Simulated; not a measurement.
# Ta_Al in Al2HgS4 (I-4), charge −1, part 2 of 2

Wanted: the geometry of Ta_Al at charge −1 in Al2HgS4 (I-4), and the states that it brings. We take a cell of 56 host atoms with 1 Al taken out and 1 Ta put in.

Plane-wave PAW DFT, PBEsol; relaxation and single points of a defect supercell at fixed charge in a uniform background.

So far: The structure; Geometry, PBEsol.

## 3. Single point

Level of this step: plane-wave PAW DFT, PBEsol; single point of a charged defect supercell on the structure relaxed with PBEsol.

This run also reports how far each state near the gap is spread, and the spin density at the nuclei.

qm1_M1.point/input.yaml reads:

```yaml
crystal:
  checkpoint: "../qm1_M1.relax.run"
  host: checkpoint
total_charge: -1
basis:
  ecutwfc: 420
  xc_grid: 2
hamiltonian:
  xc: pbesol
kpoints:
  mp_grid: { grid: [1, 1, 1], shift: [0.25, 0.25, 0.25] }
magnetization:
  spin_polarized: true
  initial_magnetization: 1
  spin_locking: { lock_magnetization: hard }
scf:
  occupations: { method: fixed }
  max_iter: 100
output:
  forces: true
  eigenvalues: true
  charged_corrections:
    epsilon: [6.12, 6.12, 5.71]
    static_epsilon: [10.48, 10.48, 9.47]
    defect_position: [0.625, 0.375, 0.75]
  eigenstates: { localisation: true }
  populations: true
  efg: {}
checkpoint:
  read: "../qm1_M1.relax.run"
  write: "../qm1_M1.point.run"
  compress: false
  write_wavefunctions: false
  write_every: 100000
```

Started as:

```
> dft run input.yaml --threads 4 --pin off --max-ram 6594MiB --backend cpu --events-out ev --progress --plain --runs-dir out
```

Numbers of over 12 decimals in the logs are rounded to 6 here.

What it wrote:

```text
[...]
crystal.checkpoint: the structure is that of <dir>, a `relax` run, at its step 6: its result, under pbesol at a charge of -1 e; 56 atoms read, 0 with a starting moment; crystal.structure_sha256 for this input is
Ta, Hg: output.efg is read without spin–orbit coupling, which moves field gradients at and beside such atoms by some per cent and up to a factor of two; PAW files take it under magnetization.noncollinear and magnetization.spin_orbit
[...]
Crystal: 56 atoms, lattice volume = 1238.615 Å³
Basis set: ecut = 420 eV, 24211 PW (Γ), exchange–correlation on 180×180×180 points (8 copies of the dense FFT grid, shifted against one another)
Bands: 262, of which v1, the nominal top of the filled ones, is band 206 counted from 1 (205 counted from 0)
Symmetry: 1 space group operations
[...]
k-points: 1
[...]
Stability of the state it starts from, as read at its close in the collinear treatment: not read negative (Ritz values of 1 − χ₀K, real part plus size of imaginary part, from 1.1 to 1.7, by its mixing steps under no symmetry); [...]
Starting moments: Σ|m| = 1 μB on 56 of 56 sites; this step starts from the density that it was given
[...]
SCF iter   1: F=—  HF=-155371.618850 eV  |F-HF|=—  |Δ(HF+E_count)|=         —  Δρ=7.00e-7 (↑7.00e-7 ↓6.60e-7)  dr2=4.25e-8  dr2_m=2.00e-10  M=1.000 μB ∫|m|=1.121 μB  β_m=0.30  ethr=3.27e-11  ⟨swp⟩=4.0  Hψ=1292  notcnv=0
[...]
SCF iter   2: F=-155371.618850 eV  HF=-155371.618850 eV  |F-HF|=1.11e-9  |Δ(HF+E_count)|=  9.60e-10  Δρ=4.98e-7 (↑4.98e-7 ↓4.83e-7)  dr2=2.16e-8  dr2_m=1.05e-10  M=1.000 μB ∫|m|=1.121 μB  ethr=1.03e-11  ⟨swp⟩=2.0  Hψ=935  notcnv=0
SCF 1 converged in 2 iterations: F = -155371.618850 eV  dr2 = 2.16e-8
[...]
SCF converged after 2 iterations
[...]
Magnetization: 1.0000 μB (206.0000 up, 205.0000 down)
Absolute magnetization: 1.1216 μB (∫|ρ↑−ρ↓|, with the PAW one-centre terms)
[...]
Per-site moments (μB) at R_I (Å): [(-9.25233042675585e-5, 0.931059), (0.00077815, 0.928932), (0.000993627, 1.043405), [... 53 left out ...]
Free energy (F): -155371.618850 eV
[...]
Internal energy: -155371.618850 eV  (E = F + TS)
E sigma→0 (E₀):  -155371.618850 eV
Fermi energy:    7.772927 (↑ 7.772927, ↓ 7.666801) eV
[...]
--- Forces (eV/Å), atoms counted from 1 ---
  atom   1  Al    -0.00300141     0.00041835    -0.00272043
  atom   2  Al     0.00161337    -0.00507238    -0.00438714
  [... 6 atoms left out ...]
  atom   9  Al     0.00499255    -0.00540445    -0.00098537
  [... 4 atoms left out ...]
  atom  14  S      0.00831428     0.00428284    -0.00554563
  [... 15 atoms left out ...]
  atom  30  Al     0.00084689     0.00627678    -0.00177757
  [... 5 atoms left out ...]
  atom  36  Ta    -0.00223297     0.00492216    -0.00307318
  atom  37  Al    -0.00932937     0.00762086     0.00155779
  [... 1 atom left out ...]
  atom  39  S     -0.00372882    -0.00587600    -0.00186417
  [... 1 atom left out ...]
  atom  41  S      0.00654613    -0.01033802     0.00464480
  [... 2 atoms left out ...]
  atom  44  Al     0.00946558     0.00976833    -0.00437831
  [... 7 atoms left out ...]
  atom  52  Hg     0.00330937     0.00411237     0.00749888
  [... 1 atom left out ...]
  atom  54  S     -0.00279484    -0.00336639     0.00071109
  [... 2 atoms left out ...]
  max |Σ_I F_I| component: 2.48e-5 eV/Å
--- PAW observables at the nuclei: V_zz in 10²¹ V/m², potentials from the cell's mean, atoms counted from 1 ---
  [... 16 lines on atoms farther from the defect left out ...]
  atom   9  Al V_zz =    -0.581234   η = 0.4871   by run symmetry: allowed
            electrostatic potential = -1227.413516 V   contact ρ = 10041.758338 e/Å³   contact ρ_s (e/Å³): all electrons +0.192823, valence +0.194667
  [... 8 lines on atoms farther from the defect left out ...]
  atom  14  S  V_zz =    +6.392820   η = 0.9956   by run symmetry: allowed
[...]
atom  30  Al V_zz =    -0.601337   η = 0.5142   by run symmetry: allowed
[...]
atom  36  Ta V_zz =   +19.525260   η = 0.0069   by run symmetry: allowed
[...]
atom  37  Al V_zz =    -0.593511   η = 0.4429   by run symmetry: allowed
[...]
atom  39  S  V_zz =    +6.410830   η = 0.9979   by run symmetry: allowed
[...]
atom  41  S  V_zz =    +6.418171   η = 0.9925   by run symmetry: allowed
[...]
atom  44  Al V_zz =    -0.609889   η = 0.5437   by run symmetry: allowed
[...]
atom  52  Hg V_zz =    +9.280597   η = 0.3269   by run symmetry: allowed
[...]
atom  54  S  V_zz =    +6.445456   η = 0.9988   by run symmetry: allowed
[...]
F Makov-Payne    = n/a  (the rows are of the electrons' constant alone; dft place-levels tells what screens the charge)
[...]
--- Band table (eV) ---
[...]
--- Löwdin populations: 56 sites ---
  site symbol       q [e]    m [muB]
     0     Al      2.4844    -0.0004
     1     Al      2.4630     0.0046
  [... 6 atoms left out ...]
     8     Al      2.4840     0.0166
  [... 4 atoms left out ...]
    13      S      6.3554    -0.0008
  [... 15 atoms left out ...]
    29     Al      2.4856     0.0168
  [... 5 atoms left out ...]
    35     Ta     12.5321     0.5849
    36     Al      2.4845     0.0170
  [... 1 atom left out ...]
    38      S      6.3525     0.0000
  [... 1 atom left out ...]
    40      S      6.3565    -0.0003
  [... 2 atoms left out ...]
    43     Al      2.4852     0.0175
  [... 7 atoms left out ...]
    51     Hg     18.9790     0.0320
  [... 1 atom left out ...]
    53      S      6.3567    -0.0001
  [... 2 atoms left out ...]
  spilling = 0.009743 (of n_electrons = 411.000000)
```

Run time: 39 s. Hardware: 4 threads of Arm Neoverse V1, shared host; peak memory 3.5 GiB.

From eigenstates.tsv, first k-point; energies on the run's zero. The participation number counts the atoms that a state is spread over, of 56; bands count from 0.

```
spin  band  energy (eV)  occupation  participation  largest share on  share
down   199        4.981        1.00           35.0               S42   0.07
down   200        4.987        1.00           32.3               S55   0.08
down   201        5.026        1.00           35.0               S35   0.05
down   202        5.033        1.00           24.1                S4   0.10
down   203        5.038        1.00           27.0               S19   0.09
down   204        7.667        1.00            8.1              Ta36   0.32
down   205        8.049        0.00           17.4              Ta36   0.18
down   206        8.176        0.00           25.0              Hg17   0.08
down   207        8.232        0.00           27.1              Hg38   0.08
down   208        8.316        0.00           29.0              Hg24   0.08
down   209        8.336        0.00           30.5               Hg3   0.08
  up   200        4.980        1.00           32.1               S55   0.07
  up   201        5.012        1.00           35.6               S35   0.05
  up   202        5.021        1.00           25.5                S4   0.09
  up   203        5.028        1.00           32.5               S48   0.07
  up   204        7.545        1.00            6.9              Ta36   0.36
  up   205        7.773        1.00            6.7              Ta36   0.37
  up   206        8.135        0.00           23.9              Ta36   0.10
  up   207        8.204        0.00           27.4              Hg38   0.08
  up   208        8.304        0.00           23.8              Hg24   0.11
  up   209        8.310        0.00           23.6               Hg3   0.12
  up   210        8.335        0.00           27.7              Hg31   0.08
```

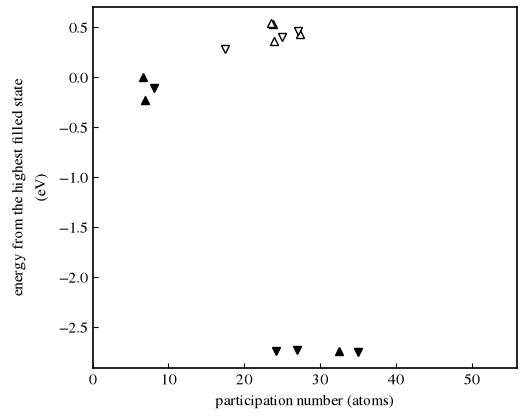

States next to the filling edge at the first k-point: energy against spread. Filled marks are occupied, open marks empty; triangles up and down are the spins.

Under PBEsol at one point at (¼, ¼, ¼), the highest filled state is spin up, spread over 7 of 56 atoms, and the lowest empty one, 0.28 eV above it, is spin down, spread over 17 of 56 atoms.

Löwdin populations of the atoms near the centre, and their excess over far atoms of the same element, which can also hold differences between inequivalent host sites (the log counts sites from 0):

| atom | distance from the centre (Å) | electrons | excess |
| --- | --- | --- | --- |
| Ta36 | 0.02 | 12.532 | - |
| S39 | 2.30 | 6.353 | -0.093 |
| S14 | 2.31 | 6.355 | -0.090 |
| S54 | 2.34 | 6.357 | -0.089 |
| S41 | 2.34 | 6.356 | -0.089 |
| Al37 | 3.80 | 2.484 | 0.007 |
| Al9 | 3.80 | 2.484 | 0.006 |
| Al44 | 3.81 | 2.485 | 0.008 |

The largest moments in the atoms' spheres: Ta36 0.29, Hg38 0.02, Hg52 0.02, Hg45 0.01, Hg17 0.01, S7 0.01 μB.

Isotropic hyperfine couplings from the contact spin densities (Fermi contact term with core polarisation, no dipolar part), the largest:

```
atom  isotope  distance from the centre (Å)  contact spin density (e/Å³)  A (MHz)
Hg38    199Hg                          3.82                         14.0   1682.2
Hg52    199Hg                          3.82                         14.0   1682.1
Hg45    199Hg                          3.83                         13.6   1627.3
Hg17    199Hg                          3.82                         12.8   1535.8
Hg10    199Hg                          6.65                        0.527     63.3
 Hg3    199Hg                          6.65                        0.513     61.6
Hg24    199Hg                          6.66                        0.494     59.3
Ta36    181Ta                          0.02                       -0.730    -58.6
Hg31    199Hg                          6.65                        0.485     58.2
Al44     27Al                          3.81                        0.207     35.7
```

## 4. A twin run

The first relaxation is repeated from undisplaced atoms, with a change in its input.

qm1_M1.try1/input.yaml reads:

```yaml
crystal:
  lattice:
    - [-2.75415189, 2.75415189, 5.10282578]
    - [2.75415189, -2.75415189, 5.10282578]
    - [2.75415189, 2.75415189, -5.10282578]
  atoms:
    - { symbol: Al, position: [0.25, 0.75, 0.5] }
    - { symbol: Al, position: [0.5, 0.5, 0.0] }
    - { symbol: Hg, position: [0.0, 0.0, 0.0] }
    - { symbol: S, position: [0.13477845, 0.59156486, 0.00103587] }
    - { symbol: S, position: [0.59052899, 0.13374258, 0.99896413] }
    - { symbol: S, position: [0.40843514, 0.40947101, 0.54321359] }
    - { symbol: S, position: [0.86625742, 0.86522155, 0.45678641] }
  supercell: [2, 2, 2]
  defects: [{ substitution: { at: 35, symbol: Ta } }]
total_charge: -1
basis:
  ecutwfc: 420
  xc_grid: 2
hamiltonian:
  xc: pbesol
kpoints:
  mp_grid: { grid: [1, 1, 1], shift: [0.25, 0.25, 0.25] }
magnetization:
  spin_polarized: true
  initial_magnetization: 1
  spin_locking: { lock_magnetization: hard }
scf:
  occupations: { method: fermi_dirac, width: 0.01 }
  max_iter: 100
output:
  forces: true
  charged_corrections:
    epsilon: [6.12, 6.12, 5.71]
    static_epsilon: [10.48, 10.48, 9.47]
    defect_position: [0.625, 0.375, 0.75]
relax:
  f_tol: 0.02
  max_steps: 40
  escape_saddle: false
```

What it wrote:

```text
[...]
Crystal: 56 atoms, lattice volume = 1238.615 Å³
Basis set: ecut = 420 eV, 24211 PW (Γ), exchange–correlation on 180×180×180 points (8 copies of the dense FFT grid, shifted against one another)
Bands: 262, of which v1, the nominal top of the filled ones, is band 206 counted from 1 (205 counted from 0)
Symmetry: 4 space group operations
[...]
k-points: 1
[...]
Starting moments: Σ|m| = 1 μB on 56 of 56 sites
[...]
SCF iter   1: F=—  HF=-155342.983750 eV  |F-HF|=—  |Δ(HF+E_count)|=         —  Δρ=3.09e-2 (↑3.09e-2 ↓2.99e-2)  dr2=1.02e2  dr2_m=9.42e-2  M=1.000 μB ∫|m|=1.042 μB  β_m=0.30  ethr=3.10e-3  ⟨swp⟩=6.0  Hψ=2138  notcnv=0  defer=32
[...]
SCF iter   9: F=-155371.367375 eV  HF=-155371.367380 eV  |F-HF|=5.50e-6  |Δ(HF+E_count)|=   1.21e-5  Δρ=9.81e-6 (↑9.81e-6 ↓9.28e-6)  dr2=8.18e-6  dr2_m=1.68e-8  M=1.000 μB ∫|m|=1.111 μB  ethr=2.43e-9  ⟨swp⟩=2.0  Hψ=1860  notcnv=0
SCF 1 converged in 9 iterations: F = -155371.367375 eV  dr2 = 8.18e-6
[...]
relax step   1: F+E_penalty+E_count = -155371.36737460 eV  Δ(F+E_penalty+E_count) = +0.000e0 eV  max|allowed force component| = 6.975e-1 eV/Å  Δτ_max = 0.0000 Å  (9 SCF iters, dr2 threshold 1.00e-5 eV, accepted)
[...]
relax step   2: F+E_penalty+E_count = -155371.60057541 eV  Δ(F+E_penalty+E_count) = -2.332e-1 eV  max|allowed force component| = 1.017e-1 eV/Å  Δτ_max = 0.0859 Å  (6 SCF iters, dr2 threshold 3.04e-5 eV, accepted)
[...]
relax step   4: F+E_penalty+E_count = -155371.61850433 eV  Δ(F+E_penalty+E_count) = -3.198e-3 eV  max|allowed force component| = 1.424e-2 eV/Å  Δτ_max = 0.0161 Å  (8 SCF iters, accepted)
NSCF: frozen V_eff on 1 k-points
[...]
SCF converged after 8 iterations
[...]
Magnetization: 1.0000 μB (206.0000 up, 205.0000 down)
Absolute magnetization: 1.1219 μB (∫|ρ↑−ρ↓|, with the PAW one-centre terms)
[...]
Per-site moments (μB) at R_I (Å): [(-9.940140209655736e-5, 0.931827), (0.000789055, 0.928678), (0.000990114, 1.043382), [... 53 left out ...]
Free energy (F): -155371.618504 eV
[...]
Internal energy: -155371.618504 eV  (E = F + TS)
E sigma→0 (E₀):  -155371.618504 eV
Fermi energy:    7.916706 (↑ 7.957362, ↓ 7.863996) eV
[...]
--- Forces (eV/Å), atoms counted from 1 ---
  atom   1  Al     0.00000000    -0.00000000     0.00337263
  atom   2  Al    -0.00649386    -0.00657082    -0.00789028
  [... 6 atoms left out ...]
  atom   9  Al    -0.00335433    -0.00598855    -0.00364690
  [... 4 atoms left out ...]
  atom  14  S      0.00187424     0.00979546     0.00175329
  [... 15 atoms left out ...]
  atom  30  Al     0.00335433     0.00598855    -0.00364690
  [... 5 atoms left out ...]
  atom  36  Ta    -0.00000000     0.00000000     0.00000000
  [... 1 atom left out ...]
  atom  38  Hg    -0.00078778     0.01424355    -0.00842602
  atom  39  S      0.00979546    -0.00187424    -0.00175329
  [... 1 atom left out ...]
  atom  41  S     -0.00187424    -0.00979546     0.00175329
  [... 2 atoms left out ...]
  atom  44  Al     0.00598855    -0.00335433     0.00364690
  atom  45  Hg     0.00078778    -0.01424355    -0.00842602
  [... 8 atoms left out ...]
  atom  54  S     -0.00979546     0.00187424    -0.00175329
  [... 2 atoms left out ...]
  max |Σ_I F_I| component: 6.94e-18 eV/Å
[...]
--- Band table (eV) ---
[...]
--- Relaxed structure (4 steps of the walk, 4 accepted, 0 SCFs on fresh bases) ---
  F+E_penalty+E_count = -155371.61850433 eV   max|allowed force component| = 1.424e-2 eV/Å
  atoms:
    - { symbol: Al, position: [0.126415, 0.376415, 0.250000] }
    - { symbol: Al, position: [0.249508, 0.248993, -0.002256] }
    [... 6 atoms left out ...]
    - { symbol: Al, position: [0.244518, 0.249931, 0.497125] }
    [... 4 atoms left out ...]
    - { symbol: S, position: [0.427211, 0.432612, 0.725690] }
    [... 15 atoms left out ...]
    - { symbol: Al, position: [0.752806, 0.247393, 0.002875] }
    [... 5 atoms left out ...]
    - { symbol: Ta, position: [0.625, 0.375000, 0.75] }
    [... 1 atom left out ...]
    - { symbol: Hg, position: [0.501941, -0.005031, 0.502798] }
    - { symbol: S, position: [0.567388, 0.293077, 0.494599] }
    [... 1 atom left out ...]
    - { symbol: S, position: [0.706923, 0.201522, 0.774310] }
    [... 2 atoms left out ...]
    - { symbol: Al, position: [0.752607, 0.755482, 0.005413] }
    - { symbol: Hg, position: [0.492171, 0.499142, -0.002798] }
    [... 8 atoms left out ...]
    - { symbol: S, position: [0.798478, 0.572789, 1.005401] }
    [... 2 atoms left out ...]
```

Wall time 3 min (4 threads); peak memory 3.5 GiB.

The change under test: symmetric start. Keys that steer the run, such as step limits, occupations and the start, can differ too, as the input shows.

Relaxation path:

| step | energy less that of the first step (eV) | largest force component (eV/Å) |
| --- | --- | --- |
| 1 | 0.0000 | 0.6975 |
| 2 | -0.2332 | 0.1017 |
| 3 | -0.2479 | 0.0351 |
| 4 | -0.2511 | 0.0142 |

Forces are held to the 4 operations that the run works with; a distortion that breaks them can't arise in this run.

The atoms that moved most (Å):

```csv
atom,dx,dy,dz,length
S26,0.060,-0.059,-0.067,0.108
S7,-0.059,-0.060,0.067,0.108
S20,0.059,0.060,0.067,0.108
S53,-0.060,0.059,-0.067,0.108
Hg45,0.023,-0.054,-0.060,0.084
Hg52,-0.054,-0.023,0.060,0.084
Hg38,-0.023,0.054,-0.060,0.084
Hg17,0.054,0.023,0.060,0.084
```

With the change (symmetric start) the relaxation ends 0.000 eV above the first, level with it.

From the caveats of place-levels on the PBEsol run of this state at one point at (¼, ¼, ¼), each cut to its opening words:

- charge −1 (1 μB): how wide its charge is, is not read beside other atoms or cores, and a band state would take no correction
- charge −1 (1 μB): a band-filling correction moves a carrier to the host's band edge, which changes its energy by -0.720 eV
- charge −1 (1 μB): its alignment with the host at atomic sites is doubtful: the mean over the far sites moves by -0.0620 eV from their farther parts to their nearer, more than [...]
- charge −1 (1 μB): its displacements don't fall off away from the defect: farther atoms stand 0.074 Å off the host's places

The relaxation ends 4.5 meV an atom lower, with a largest force component of 0.014 eV/Å.

## 5. Summary of results

```json
{
 "charge": "−1",
 "total moment": "1.00 μB, locked in the input",
 "energy gained in the first finished relaxation of this state as set up": "1.53 eV, from the randomly displaced start",
 "largest displacement from the ideal sites": "0.13 Å",
 "neighbours of Ta36": "S 2.32, S 2.32, S 2.32, S 2.32, Al 3.79, Al 3.80, Al 3.81, Hg 3.81, Al 3.81, Hg 3.82, Hg 3.82, Hg 3.84 Å",
 "move of Ta36 off its site": "0.02 Å",
 "highest filled state at the first k-point": "spin up, spread over 7 of 56 atoms",
 "lowest empty state at the first k-point": "0.28 eV above it, spin down, spread over 17 of 56 atoms"
}
```

In words: At charge −1 the cell relaxes by 1.53 eV from its start (a figure that depends in part on that start) in its first finished relaxation; after the last one (PBEsol) atoms stand up to 0.13 Å from the ideal sites; at the first k-point the highest filled state is spread over 7 of 56 atoms and the lowest empty one lies 0.28 eV above it. place-levels (PBEsol) holds charge −1 at 1 μB, and puts (0/−1) at 2.14 eV (with band filling) (no change of the lowest state) above the valence top, with a gap of 2.14 eV. The energy fell by 1.533 eV from the randomly displaced start; against the sites as typed, S7 ends farthest off, by 0.13 Å, once the mean shift is taken out. Under PBEsol at one point at (¼, ¼, ¼), the place-levels run that reads this state adds a band-filling term of -0.72 eV, which it does where it finds carriers beyond a band edge of the host. With the change (symmetric start) the relaxation ends 0.000 eV above the first, level with it. Keep in mind: one k-point off the zone centre stands for the whole zone; PBEsol makes the gap too small and tends to spread out bound carriers; spin–orbit coupling, which can matter with heavy atoms, is left out.

[Logs are printed without paths, hosts, clocks, repeated set-up lines and the standing remarks that a program may print on its own settings, such as how far it seeks lower states.]

[Hosts, paths, dates, database ids (printed as entryN), source tags and the programs' standing remarks are cut or masked in the printed files.]

[A defect's name tells the site on which it was built; relaxed atoms can leave that site.]

[For some hosts the program warned that the k-mesh of the response run may be too coarse for force constants and the static dielectric constant; such warnings are not shown here.]
